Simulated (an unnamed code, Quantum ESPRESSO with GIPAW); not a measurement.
# 207Pb and 125Te NMR of PbTe, calculated

Wanted: NMR shieldings for each site of PbTe.

Main program and level: Quantum ESPRESSO with GIPAW 8.0dev (patched build); DFT, PBE, plane-wave PAW (pslibrary 1.0.0 recipes), scalar-relativistic, GIPAW; a patched development version of the program.

**1. The structure**

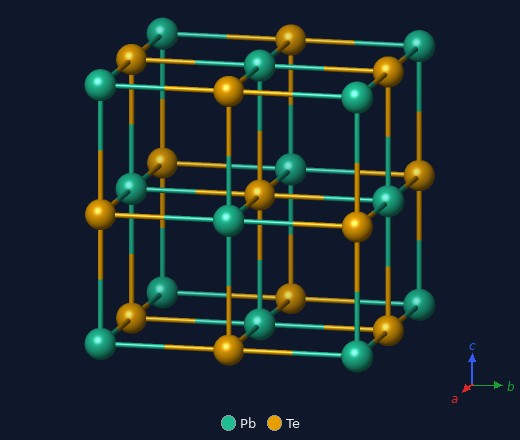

The cell as given, slightly off an axis (lead teal, tellurium orange). This picture shows the conventional cell, with its axes. Some periodic images of atoms are drawn too.

The cell is an entry of the Crystallography Open Database.

**2. Ground state**

GIPAW is a response on top of the ground state, so the wavefunctions come first. Their errors pass straight into the induced current, hence the tight threshold. No empty states are asked for: the response is solved without them. The mesh has a spacing of 0.15 Å⁻¹ at most. The PAW files were made with ld1.x from the pslibrary 1.0.0 recipes, with GIPAW reconstruction switched on.

Input file scf.in:

```
&control
  calculation = 'scf'
  prefix = 'x'
  outdir = './tmp/'
  pseudo_dir = './'
/
&system
  ibrav = 0
  nat = 2
  ntyp = 2
  ecutwfc = 55
  ecutrho = 330
  nbnd = 10
/
&electrons
  conv_thr = 1.0d-10
  mixing_beta = 0.7
  electron_maxstep = 100
/
ATOMIC_SPECIES
  Pb 207.200 Pb.pbe-dn-kjpaw_psl.1.0.0-gipaw.UPF
  Te 127.600 Te.pbe-n-kjpaw_psl.1.0.0-gipaw.UPF
CELL_PARAMETERS angstrom
  0.00000000 3.23100000 3.23100000
  3.23100000 0.00000000 3.23100000
  3.23100000 3.23100000 0.00000000
ATOMIC_POSITIONS crystal
  Pb 0.00000000 0.00000000 0.00000000
  Te 0.50000000 0.50000000 0.50000000
K_POINTS automatic
  12 12 12 0 0 0
```

Launch:

```bash
mpirun -np 4 pw.x -nk 4 -in scf.in > scf.out
```

What it wrote:

```text
[...]
as large as its charge; the limit is 4.5
     Functions over the limit replaced by smooth ones with the moment of the charge, as mend_augmentation asks: 2
     This moves results (see INPUT_PW). Waves and levels in the save fit builds from 8.0dev_s219 on
     using ibrav=0 with symmetry is DISCOURAGED, use correct ibrav instead

     bravais-lattice index     =            0
     lattice parameter (alat)  =       8.6348  a.u.
     unit-cell volume          =     455.2369 (a.u.)^3
     number of atoms/cell      =            2
     number of atomic types    =            2
     number of electrons       =        20.00
     number of Kohn-Sham states=           10
     kinetic-energy cutoff     =      55.0000  Ry
     charge density cutoff     =     330.0000  Ry
     scf convergence threshold =      1.0E-10
     mixing beta               =       0.7000
     number of iterations used =            8  plain     mixing
     Exchange-correlation= SLA-PW-PBX-PBC
                           (   1   4   3   4   0   0   0)
[...]
Pb               14.00   207.20000     Pb( 1.00)
     Te                6.00   127.60000     Te( 1.00)

     48 Sym. Ops., with inversion, found
[...]
number of k points=    72
[...]
Dense  grid:    45863 G-vectors     FFT dimensions: (  50,  50,  50)

     Smooth grid:    25101 G-vectors     FFT dimensions: (  45,  45,  45)

     Initial potential from superposition of free atoms

     starting charge      19.9974, renormalised to      20.0000
     Starting wfcs are   13 randomized atomic wfcs

     Self-consistent Calculation

     iteration #  1     ecut=    55.00 Ry     beta= 0.70
     Davidson diagonalization with overlap
     ethr =  1.00E-02,  avg # of iterations =  1.3

     Threshold (ethr) on eigenvalues was too large:
     Diagonalizing with lowered threshold

     Davidson diagonalization with overlap
     ethr =  2.31E-04,  avg # of iterations =  3.8

     total energy              =   -1233.18004314 Ry
     estimated scf accuracy    <       0.03816068 Ry

     iteration #  2     ecut=    55.00 Ry     beta= 0.70
     Davidson diagonalization with overlap
     ethr =  1.91E-04,  avg # of iterations =  4.0

     total energy              =   -1233.19223135 Ry
     estimated scf accuracy    <       0.01455685 Ry

     iteration #  3     ecut=    55.00 Ry     beta= 0.70
[...]
total energy              =   -1233.19436269 Ry
     estimated scf accuracy    <       0.00059973 Ry

[...]
total energy              =   -1233.19505161 Ry
[...]
iteration # 13     ecut=    55.00 Ry     beta= 0.70
     Davidson diagonalization with overlap
     ethr =  1.48E-12,  avg # of iterations =  2.0

     total energy              =   -1233.19505161 Ry
     estimated scf accuracy    <          1.9E-10 Ry

     iteration # 14     ecut=    55.00 Ry     beta= 0.70
     Davidson diagonalization with overlap
     ethr =  9.60E-13,  avg # of iterations =  3.9

     The search for the lowest empty level did not converge at 1 k points, so a gap is not shown: raise nbnd to see it

     End of self-consistent calculation
     [one-electron energies left out]

!    total energy              =   -1233.19505161 Ry
     total all-electron energy =    -55353.314900 Ry
     estimated scf accuracy    <          8.1E-12 Ry

     The total energy is the sum of the following terms:
     one-electron contribution =     -42.30558650 Ry
     hartree contribution      =      35.81125905 Ry
     xc contribution           =     -49.17101485 Ry
     ewald contribution        =    -102.09821009 Ry
     one-center paw contrib.   =   -1075.43149923 Ry

     convergence has been achieved in  14 iterations
[...]
JOB DONE.
```

Wall time 33 s (4 MPI ranks of Intel Xeon Platinum 8259CL at 2.50GHz (Skylake/Cascade Lake), shared host); peak memory 0.49 GiB; 2.2 min of CPU time.

It converged in 14 cycles to an estimated accuracy of 8e-12 Ry, on 72 irreducible k-points.

**3. GIPAW: job nmr**

A uniform field breaks periodicity, so gipaw.x applies it as a wave of small q and takes the limit. It solves for the first-order states, builds the induced current and gets the field at each nucleus by Biot–Savart; the PAW spheres add what the smooth waves miss near the nuclei. pawproj makes the reconstruction use the PAW data sets' own projectors.

Input file nmr.in:

```
&inputgipaw
  job = 'nmr'
  prefix = 'x'
  tmp_dir = './tmp/'
  restart_mode = 'from_scratch'
  verbosity = 'low'
  q_gipaw = 0.01
  spline_ps = .true.
  conv_threshold = 1.0d-14
  use_nmr_macroscopic_shape = .false.
  pawproj(1) = .true.
  pawproj(2) = .true.
/
```

Launch:

```bash
mpirun -np 4 gipaw.x -in nmr.in > nmr.out
```

What it wrote:

```text
[banner, memory and clock lines left out]
[a note of our patched build left out]

     Parallelizing q-star over 1 images

     IMPORTANT: XC functional enforced from input :
     Exchange-correlation= PBE
                           (   1   4   3   4   0   0   0)
     Any further DFT definition will be discarded
     Please, verify this is what you really want

     In Te.pbe-n-kjpaw_psl.1.0.0-gipaw.UPF the largest augmentation function (projectors 2 and 3, L = 1) is 8.0 times
     as large as its charge; the limit is 4.5
     Functions over the limit replaced by smooth ones with the moment of the charge, as in the saved run: 2

[...]
alpha_pv=     33.5846 eV

     spline_ps is .false., expect some extrapolation errors

     q-space interpolation up to    66.00 Rydberg

     GIPAW job: nmr
     NMR macroscopic correction: no
[...]
Computing the magnetic susceptibility     isolve=0    ethr=  0.1000E-13
     Starting from scratch
     k-point #    1 of    72      pool #  1    cpu time:       1.5
[...]
End of magnetic susceptibility calculation

     f-sum rule (1st term):
           -20.4501         -0.0000         -0.0000
            -0.0000        -20.4501         -0.0000
            -0.0000         -0.0000        -20.4501

     f-sum rule (2nd term):
            -0.1604         -0.0000          0.0000
             0.0000         -0.1604          0.0000
             0.0000          0.0000         -0.1604

     f-sum rule (should be   -20.6126):
           -20.6105         -0.0000         -0.0000
            -0.0000        -20.6105         -0.0000
            -0.0000         -0.0000        -20.6105

[... susceptibilities left out ...]
     Contributions to the NMR chemical shifts: -------------------------------

     Macroscopic shape contribution in ppm:                    0.00
             0.0000          0.0000          0.0000
             0.0000          0.0000          0.0000
             0.0000          0.0000          0.0000

     Core contribution in ppm:

     Atom  1  Pb  pos: (  0.000000  0.000000  0.000000)  core sigma:       11076.09
     Atom  2  Te  pos: (  0.707107  0.707107  0.707107)  core sigma:        5554.20

     Bare contribution in ppm:

     Atom  1  Pb  pos: (  0.000000  0.000000  0.000000)  bare sigma:         118.83
[...]
Atom  2  Te  pos: (  0.707107  0.707107  0.707107)  bare sigma:          41.97
[...]
Diamagnetic contribution in ppm:

     Atom  1  Pb  pos: (  0.000000  0.000000  0.000000)  dia sigma:          36.85
[...]
Atom  2  Te  pos: (  0.707107  0.707107  0.707107)  dia sigma:         -11.09
[...]
Paramagnetic contribution in ppm:

     Atom  1  Pb  pos: (  0.000000  0.000000  0.000000)  para sigma:       -3193.67
[...]
Atom  2  Te  pos: (  0.707107  0.707107  0.707107)  para sigma:       -2127.63
[...]
Paramagnetic US occ-occ contribution in ppm:

     Atom  1  Pb  pos: (  0.000000  0.000000  0.000000)  para_oo sigma:         -14.81
[...]
Atom  2  Te  pos: (  0.707107  0.707107  0.707107)  para_oo sigma:          -3.04
[...]
Paramagnetic US L_R Q_R contribution in ppm:

     Atom  1  Pb  pos: (  0.000000  0.000000  0.000000)  para_lq sigma:       -1954.71
[...]
Atom  2  Te  pos: (  0.707107  0.707107  0.707107)  para_lq sigma:         906.19
[...]
Total NMR chemical shifts in ppm: ---------------------------------------
     (adopting the Simpson convention for anisotropy and asymmetry)-----------

     Atom  1  Pb  pos: (  0.000000  0.000000  0.000000)  Total sigma:        6068.58
          6068.5769         -0.0000         -0.0000
             0.0000       6068.5769         -0.0000
            -0.0000         -0.0000       6068.5769

     Pb      1    anisotropy:      0.00    eta:    0.0000
[...]
Atom  2  Te  pos: (  0.707107  0.707107  0.707107)  Total sigma:        4360.61
          4360.6051         -0.0000         -0.0000
            -0.0000       4360.6051         -0.0000
            -0.0000          0.0000       4360.6051

     Te      2    anisotropy:      0.00    eta:    0.0000
[...]
```

Elapsed: 8 min, on 4 MPI ranks; peak memory 0.35 GiB; 32 min of CPU time.

The f-sum rule is met to 0.0021 of 20.6 (0.01 %). Converged shieldings require that this miss be small, but a small miss does not prove them. This build smooths some augmentation functions of the files as it reads them, which, it says, moves results; by how much was not measured here.

From the symmetric part of each tensor, with principal values σ11 ≤ σ22 ≤ σ33: σ_iso is their mean, the span is σ33 − σ11 and the skew 3(σ_iso − σ22)/span. (gipaw.x prints an anisotropy in another convention.)

```
site  atom no.  atoms in cell  σ_iso (ppm)  span (ppm)  skew
  Pb         1              1         6069           0     -
  Te         2              1         4361           0     -
```

The macroscopic shape term is switched off. For a spherical sample the valence susceptibility of this run would add about 9 ppm to every site, a rough estimate, since the susceptibility converges slowly and lacks part of the PAW terms. Differences within the crystal don't depend on it, but shieldings of different compounds can't be compared to better than a few ppm without it.

Pb and Te sit on cubic site symmetry, where the tensor must be isotropic.

**4. NMR parameters by site**

Covalently bonded atoms count as neighbours within 1.18 times the sum of their radii. Otherwise a cation's neighbours lie within 1.2 times its shortest bond (1.3 for large cations, each anion's radius taken off where they differ), and an anion's are the cations that count it.

```
site  atom no.  atoms in cell  surroundings  bonds (Å)  σ_iso (ppm)
  Pb         1              1         PbTe6      3.231         6069
  Te         2              1  bound to Pb6      3.231         4361
```

**5. Other settings and structures**

Each row names what was changed: another mesh tests the sampling of the zone; another functional shows how far the paramagnetic term hangs on the exchange-correlation form; another cutoff tests the basis.

Changes of σ_iso (ppm) against the run above (PBE, cutoffs 55 and 330 Ry, mesh 12×12×12, 34 min). Times are CPU times of pw.x and gipaw.x together, on 4 MPI ranks of Intel Xeon Platinum 8259CL at 2.50GHz (Skylake/Cascade Lake), shared host; on a shared host they are rough. A run is marked as doubtful where the f-sum miss passes 0.015 electrons, or that much for each three atoms in larger cells (with Tl, Pb, Hg, Bi or Sn a third of that, or a mesh spacing over 0.26 Å⁻¹), or where the susceptibility is unphysically large.

```
                           run  CPU time  f-sum miss      Pb      Te
                 mesh 15×15×15    57 min      0.0010   -77.5   -23.6
                           LDA    33 min      0.0048  -231.2  -150.8
cutoffs 40 and 240 Ry (marked)    18 min       0.020   +16.0    -0.8
           mesh 7×7×7 (marked)    10 min       0.099  +226.2  +326.9
                      Wu-Cohen    34 min      0.0047   -42.1   -72.3
```

The largest move is +326.9 ppm, on Te, from mesh 7×7×7.

**6. What came out**

| Quantity | Value |
| --- | --- |
| 207Pb shielding without shape term | 6069 ppm |
| 125Te shielding without shape term | 4361 ppm |

In words: 207Pb has one site (PbTe6), with isotropic shielding 6069 ppm (shape term left out). A shift needs a reference, δ = σ_ref − σ, fixed on measured compounds; for 207Pb of this kind at this level too few were at hand, or they scattered too widely about a line, so none is given. Going to mesh 15×15×15 changes no isotropic shielding by more than 77.5 ppm, a first measure of the error left in that respect. A higher cutoff was not carried through on these files. The largest change with the functional is 231.2 ppm in absolute shielding; part of that drops out once each functional has its own reference line. Spin-orbit coupling is missing, which matters for Pb and Te. The scalar-relativistic files are used with non-relativistic response operators, which weighs most on the heavy atoms' own shieldings. This build of gipaw.x prints that it is not audited and that its numbers are no references by themselves. It also reports spline_ps as false although the input sets it; why was not traced.

[Banner, clock, file and message-heading lines were taken out of the pw.x and gipaw.x logs.]

[Logs are printed without paths, hosts, clocks, repeated set-up lines and the standing remarks that a program may print on its own settings, such as how far it seeks lower states.]

[Hosts, paths, dates, database ids (printed as entryN), source tags and the programs' standing remarks are cut or masked in the printed files.]

[Where no reference line passes its bar on scatter, no shift is given, so a measured shift of this compound may stand uncompared.]
